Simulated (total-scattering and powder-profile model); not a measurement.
# How small crystallites broaden the lines of MnNiP

MnNiP in the hexagonal space group P6̄2m; a = 5.854 Å and c = 3.464 Å (computed by DFT). The lines were simulated for X-rays of 0.7293 Å with everything equal but the crystallites: large ones, ones of 100 nm and 12 nm, and ones with a microstrain of 0.1 %. The left panel shows the shape that the simulation gives one line, without its neighbours; the right one shows the widths of all lines.

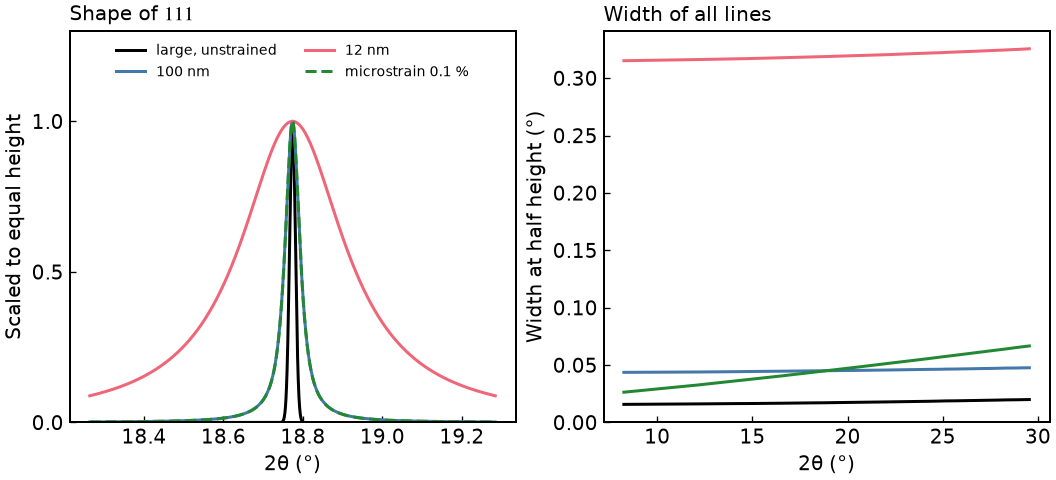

(111) at 18.8° is 0.017° wide for large, unstrained crystallites, which is the instrument's share, and 0.319° for crystallites of 12 nm. Scherrer's formula D = 0.9λ/(β cos θ), with the difference of 0.302° as β, gives 12.6 nm, close to the 12 nm put in. Microstrain, a spread of the lattice constants, broadens lines by 4ε tan θ and so acts most at high angles (0.026° to 0.067° wide over this range at 0.1 %), while the size broadens them by 1/cos θ, nearly evenly at low angles. That difference tells the two apart. Whether MnNiP takes this structure at room conditions isn't tested here.
